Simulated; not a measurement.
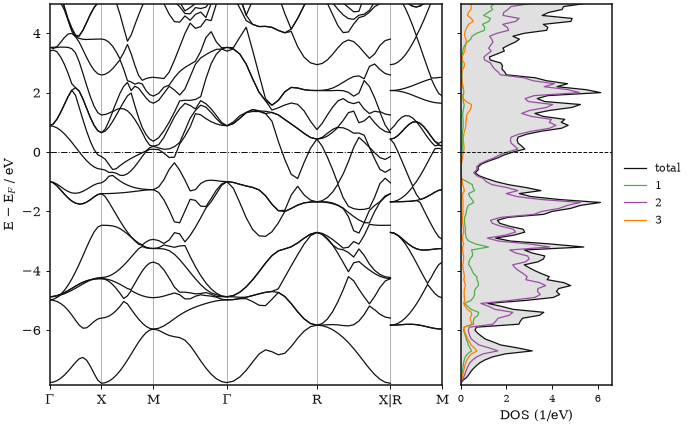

Band structure and density of states. Energies are counted from the Fermi level. The partial curves are projected on Löwdin-orthogonalised atomic shells.

Structure: BW3, space group Pm-3m (No. 221), 4 atoms in the cell.

Level of theory: DFT PBE, scalar-relativistic, plane waves, PAW, no spin polarisation, 12×12×12 k mesh, Gaussian smearing of 0.1 eV.

Assign each number in the legend. The candidates: B 2p, W 5d, W 6s.

1 is B 2p; 2 is W 5d; 3 is W 6s.

Metal, semiconductor or insulator?

A metal: 2 bands cross the Fermi level along this path.

The structure is an invented one, so it need not be a known or stable phase. Spin-orbit coupling is left out, which matters for W.

Timing: the PBE single point behind this (4 atoms in its input) needed 44 s (wall time) on one thread of Arm Neoverse V1, with a peak memory of 0.4 GiB. The host was shared, so the time is rough. The program was a development build.
